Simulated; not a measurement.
**BH₃Cl (doublet): correlated methods under varied settings at distance Cl1–H2 along a hydrogen transfer = 1.279 Å**

Aim: run BH₃Cl (doublet) at one geometry under a spread of methods and options, and see what each costs and gives.

Computed with an electronic-structure code, Gaussian basis. Level: the settings change from run to run.

15 further runs of the same task are left out: 9 for a known fault of the program, 4 that didn't finish, 2 set aside as unsound or not needed.

### 1 The geometry

The geometry derives from fragments relaxed apart (PBE0/def2-TZVP) and kept rigid, so it is no stationary point. A hydrogen atom is moved between rigid fragments.

5 atoms, charge 0, spin multiplicity 2.

Atoms are counted from 1 here; the program's logs count them from 0.

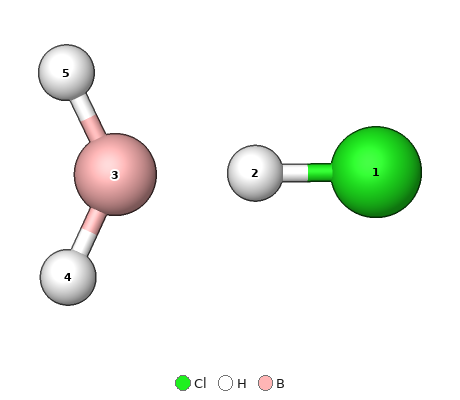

The structure; chlorine green, hydrogen white, boron pink; atoms are numbered from 1 in the order of the file.

### 2 CASSCF(3,3)/cc-pVDZ

Contents of in.yaml:

```yaml
crystal:
  periodic: [false, false, false]
  atoms:
    - {symbol: Cl, position_ang: [-0.766028, 0.000000, 0.000000]}
    - {symbol: H, position_ang: [0.512772, 0.000000, 0.000000]}
    - {symbol: B, position_ang: [1.996972, 0.000000, 0.000000]}
    - {symbol: H, position_ang: [2.506045, 0.000000, 1.077008]}
    - {symbol: H, position_ang: [2.506045, 0.000000, -1.077008]}
basis:
  gaussian: {orbitals: cc-pVDZ}
magnetization: {spin_polarized: false, initial_magnetization: 1}
correlation: {active_space: {window: {electrons: 3, orbitals: 3}}}
accuracy: high
```

On the command line:

```bash
$ dft run in.yaml --threads 1 --pin off --events-out ev --progress --plain --max-ram 2393MiB
```

Log:

```text
Functional definition: HF
  name "HF"
  cite "Fock, Z. Phys. 61, 126 (1930) doi:10.1007/BF01340294"
  parent pbe
  exchange = exact_x
  correlation = 0
995 factors; integrals over basis functions are off by at most 4.2e-9 eV
mean field evaluation 1: about -13218.6354 eV, gradient 1.3e1 eV
mean field evaluation 2: about -13218.6561 eV, gradient 1.3e1 eV
mean field evaluation 4: about -13219.6673 eV, gradient 1.7e0 eV
mean field evaluation 8: about -13219.6906 eV, gradient 1.8e-3 eV
mean field -13219.69058457 eV, -485.8146683550 hartree, gradient 1.2e-8 eV, S^2 0.750000; 0 other end points of the search recorded, 0 dependent functions left out
reference -13219.69058457 eV, -485.8146683550 hartree; 13, 12 occupied and 34, 35 virtual orbitals, 995 factors
state -13220.11693176 eV, -485.8303363250 hartree
Total energy: -13220.11693176 eV, -485.8303363250 hartree
```

Run time: 2.1 s. Hardware: 1 thread of Arm Neoverse V1, shared host.

From the report: 9 determinants; active occupations 1.98, 1.00, 0.02.

### 3 NEVPT2(7,6)/cc-pVDZ

Edit in.yaml of step 2 so:

```diff
@@ -11,3 +11,2 @@
 magnetization: {spin_polarized: false, initial_magnetization: 1}
-correlation: {active_space: {window: {electrons: 3, orbitals: 3}}}
-accuracy: high
+correlation: {method: sc_nevpt2, electrons: outside_noble_gas, active_space: {window: {electrons: 7, orbitals: 6}}}
```

The command is unchanged.

Log:

```text
Functional definition: HF
  name "HF"
  cite "Fock, Z. Phys. 61, 126 (1930) doi:10.1007/BF01340294"
  parent pbe
  exchange = exact_x
  correlation = 0
457 factors; integrals over basis functions are off by at most 9.8e-4 eV
mean field evaluation 1: about -13218.6322 eV, gradient 1.3e1 eV
mean field evaluation 2: about -13218.6570 eV, gradient 1.3e1 eV
mean field evaluation 4: about -13219.6673 eV, gradient 1.7e0 eV
mean field evaluation 8: about -13219.6906 eV, gradient 1.8e-3 eV
mean field -13219.69056796 eV, -485.8146677445 hartree, gradient 2.8e-6 eV, S^2 0.750000; 0 other end points of the search recorded, 0 dependent functions left out
reference -13219.69056796 eV, -485.8146677445 hartree; 13, 12 occupied and 34, 35 virtual orbitals, 457 factors
state -13220.54530410 eV, -485.8460787183 hartree
state -13220.54530410 eV, -485.8460787183 hartree; corrected -13225.88134582 eV, -486.0421746346 hartree
state -13220.26562326 eV, -485.8358006369 hartree
state -13220.26562326 eV, -485.8358006369 hartree; corrected -13225.78003513 eV, -486.0384515354 hartree
state -13220.54530410 eV, -485.8460787183 hartree; corrected -13225.88134582 eV, -486.0421746346 hartree
Total energy: -13225.88134582 eV, -486.0421746346 hartree
```

Wall time 5.5 s (1 thread of Arm Neoverse V1, shared host).

From the report: 300 determinants; active occupations 2.00, 1.98, 1.98, 1.00, 0.02, 0.02.

### 4 CASCI(1,2)/6-31G

Edit in.yaml of step 3 so:

```diff
@@ -9,4 +9,5 @@
 basis:
-  gaussian: {orbitals: cc-pVDZ}
+  gaussian: {orbitals: 6-31G, point_charges: [{charge: -1.00, position_ang: [7.446, 0.974, -0.988]}]}
 magnetization: {spin_polarized: false, initial_magnetization: 1}
-correlation: {method: sc_nevpt2, electrons: outside_noble_gas, active_space: {window: {electrons: 7, orbitals: 6}}}
+correlation: {active_space: {window: {electrons: 1, orbitals: 2}, fixed_orbitals: true}}
+output: {forces: true}
```

Launched as before.

Log:

```text
Functional definition: HF
  name "HF"
  cite "Fock, Z. Phys. 61, 126 (1930) doi:10.1007/BF01340294"
  parent pbe
  exchange = exact_x
  correlation = 0
362 factors; integrals over basis functions are off by at most 2.8e-4 eV
mean field evaluation 1: about -13217.1824 eV, gradient 1.4e1 eV
mean field evaluation 2: about -13217.1810 eV, gradient 1.4e1 eV
mean field evaluation 4: about -13218.2531 eV, gradient 1.4e0 eV
mean field evaluation 8: about -13218.2666 eV, gradient 9.4e-4 eV
mean field -13218.26662354 eV, -485.7623387523 hartree, gradient 3.2e-6 eV, S^2 0.750000; 0 other end points of the search recorded, 0 dependent functions left out
reference -13218.26662354 eV, -485.7623387523 hartree; 13, 12 occupied and 15, 16 virtual orbitals, 362 factors
state -13218.26662354 eV, -485.7623387523 hartree
the calculation of the forces begins
Total energy: -13218.26662354 eV, -485.7623387523 hartree
Atom 0 at    -0.766028     0.000000     0.000000 Å, force    -5.079835    -0.007702     0.006813 eV/Å
Atom 1 at     0.512772     0.000000     0.000000 Å, force     3.299532     0.004624    -0.003391 eV/Å
Atom 2 at     1.996972     0.000000     0.000000 Å, force     2.236990     0.044133    -0.046028 eV/Å
Atom 3 at     2.506045     0.000000     1.077008 Å, force    -0.195466    -0.014822    -0.287951 eV/Å
Atom 4 at     2.506045     0.000000    -1.077008 Å, force    -0.203567    -0.016178     0.318859 eV/Å
Dipole moment:     0.796502     0.006518    -0.015059 e Å
```

It took 0.86 s on 1 thread of Arm Neoverse V1, shared host.

From the report: 2 determinants; active occupations 1.00, 0.00. With so small a space the active step adds no correlation: the energy is the mean field's.

### 5 CCSD(T) on UHF/6-31G*

Contents of in.yaml:

```yaml
crystal:
  periodic: [false, false, false]
  atoms:
    - {symbol: Cl, position_ang: [-0.766028, 0.000000, 0.000000]}
    - {symbol: H, position_ang: [0.512772, 0.000000, 0.000000]}
    - {symbol: B, position_ang: [1.996972, 0.000000, 0.000000]}
    - {symbol: H, position_ang: [2.506045, 0.000000, 1.077008]}
    - {symbol: H, position_ang: [2.506045, 0.000000, -1.077008]}
basis:
  gaussian: {orbitals: "6-31G*"}
magnetization: {spin_polarized: true, initial_magnetization: 1}
correlation: {method: ccsd_t, electrons: all}
output: {forces: true}
```

The command is unchanged.

Log:

```text
Functional definition: HF
  name "HF"
  cite "Fock, Z. Phys. 61, 126 (1930) doi:10.1007/BF01340294"
  parent pbe
  exchange = exact_x
  correlation = 0
399 factors; integrals over basis functions are off by at most 8.6e-4 eV
mean field evaluation 1: about -13217.6893 eV, gradient 1.2e1 eV
mean field evaluation 2: about -13217.7110 eV, gradient 1.2e1 eV
mean field evaluation 4: about -13218.9437 eV, gradient 1.6e0 eV
mean field evaluation 8: about -13218.9834 eV, gradient 1.9e-1 eV
mean field evaluation 16: about -13217.6894 eV, gradient 1.2e1 eV
mean field evaluation 32: about -13217.3768 eV, gradient 4.5e-1 eV
mean field evaluation 64: about -13212.8025 eV, gradient 7.9e-3 eV
mean field evaluation 96: about -13214.5504 eV, gradient 9.6e-5 eV
mean field -13218.98412947 eV, -485.7887066088 hartree, gradient 2.1e-6 eV, S^2 0.764572; 1 other end points of the search recorded, 0 dependent functions left out
determinant -13218.98412947 eV, -485.7887066088 hartree, with singles and doubles -13225.54735455 eV, -486.0299006816 hartree
determinant -13217.38063451 eV, -485.7297792557 hartree, with singles and doubles -13224.16358196 eV, -485.9790479769 hartree
reference -13218.98412947 eV, -485.7887066088 hartree; 13, 12 occupied and 27, 28 virtual orbitals, 399 factors
second order -5.71777901 eV of doubles, -0.00000000 eV of singles
cycle   1  -6.56324911 eV  change   -2.4e-5 eV  update   3.3e-4
cycle   2  -6.56328885 eV  change   -4.0e-5 eV  update   1.9e-4
cycle   3  -6.56328864 eV  change    2.1e-7 eV  update   1.1e-4
cycle   4  -6.56328907 eV  change   -4.3e-7 eV  update   2.6e-5
cycle   5  -6.56331054 eV  change   -2.1e-5 eV  update   9.2e-6
cycle   6  -6.56331929 eV  change   -8.7e-6 eV  update   2.9e-6
cycle   7  -6.56331880 eV  change    4.9e-7 eV  update   1.0e-6
cycle   8  -6.56331695 eV  change    1.8e-6 eV  update   4.0e-7
perturbative correction -0.12640220 eV, -0.0046451953 hartree
the calculation of the forces begins
Total energy: -13225.67384863 eV, -486.0345492534 hartree
Atom 0 at    -0.766028     0.000000     0.000000 Å, force    -4.269204     0.000000    -0.000000 eV/Å
Atom 1 at     0.512772     0.000000     0.000000 Å, force     2.917557     0.000000     0.000000 eV/Å
Atom 2 at     1.996972     0.000000     0.000000 Å, force     1.340034    -0.000000    -0.000000 eV/Å
Atom 3 at     2.506045     0.000000     1.077008 Å, force     0.005806     0.000000     0.003467 eV/Å
Atom 4 at     2.506045     0.000000    -1.077008 Å, force     0.005806    -0.000000    -0.003467 eV/Å
Dipole moment:     0.544522    -0.000000     0.000000 e Å
```

Run time: 11 s. Hardware: 1 thread of Arm Neoverse V1, shared host.

From the report: ⟨S²⟩ of the determinant 0.765 (pure doublet: 0.75); correlation -6.6897 eV; T1 0.008; largest double amplitude 0.04.

### 6 The runs in one table

Where basis and cores are those of an earlier UCCSDT(Q)/cc-pVDZ run (-13227.0287 eV), and the state is the same kind, the miss against it is given.

| level | correlated | functions | energy (eV) | from UCCSDT(Q) (meV) | time |
| --- | --- | --- | --- | --- | --- |
| CASSCF(3,3)/cc-pVDZ |  | 47 | -13220.1169 | 6911.7 | 2.1 s |
| NEVPT2(7,6)/cc-pVDZ | outside noble gas | 47 | -13225.8813 | 1147.3 | 5.5 s |
| CASCI(1,2)/6-31G (beside a point charge) |  | 28 | -13218.2666 |  | 0.86 s |
| CCSD(T) on UHF/6-31G* | all | 40 | -13225.6738 |  | 11 s |

### 7 Results

| quantity | value |
| --- | --- |
| runs | 4 |
| quickest | CASCI(1,2)/6-31G (beside a point charge), 0.86 s |
| slowest | CCSD(T) on UHF/6-31G*, 11 s |

Total energies in different bases, with other cores or another treatment of relativity can't be set against each other. CCSD(T) on UHF/6-31G* took 13 times as long as CASCI(1,2)/6-31G (beside a point charge); the jobs differ in more than the method. Hartree-Fock, CASSCF and CASCI lack dynamic correlation by design.
